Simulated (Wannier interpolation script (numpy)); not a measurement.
# The intrinsic spin Hall effect of OsSi

OsSi (space group Pm3̄m, No. 221), with a = 2.938 Å. The run is an LDA calculation with spin–orbit coupling in the unnamed code; Wannier functions (5 × 5 × 5 k-points) carry it to the 85 × 85 × 85 points of the sum, with Fermi occupations at 100 K. Here σ^z_xy means spin along z carried along x by a field along y, in units of (ħ/e) S/cm; papers that use ħ/2e print twice the number. In this cubic crystal one number holds for every such set of perpendicular axes, up to the sign.

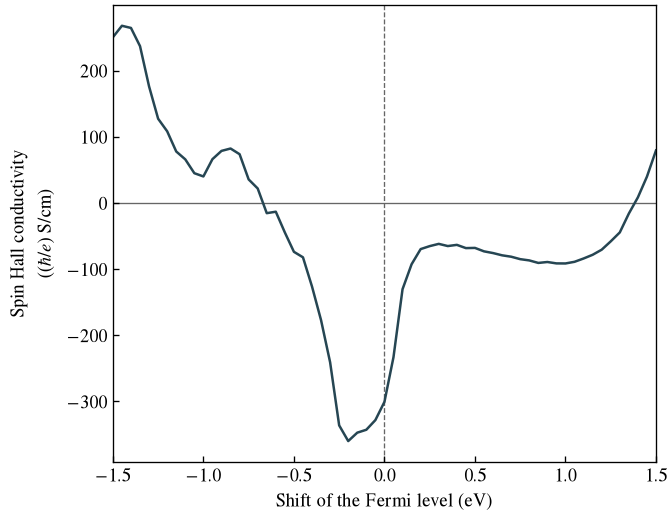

At the Fermi level the spin Hall conductivity is −301 (ħ/e) S/cm. It is sensitive to the filling: within 0.1 eV to either side it ranges from −343 to −130 (ħ/e) S/cm. The sign changes at about −0.65 and +1.40 eV. The curve lies farthest from zero at −0.20 eV, with −360 (ħ/e) S/cm. Other potentials or Wannier functions can move such values by a tenth or more. Small kinks in the curve can come from the finite mesh. The horizontal axis shifts the Fermi level through fixed bands, a rough stand-in for doping or alloying. What impurities add to the effect isn't part of this sum. The structure is taken as given: this run doesn't tell whether it is the form that the compound takes at room conditions.

Cost of the run (Wannier interpolation script, sums over meshes up to 85×85×85, LDA, spin-orbit, SiOs, 2 atoms, k-mesh 5×5×5, cutoff 420 eV): 74 s of wall time on 2 threads of Arm Neoverse N1, shared host. The earlier runs whose files it reads are not counted.
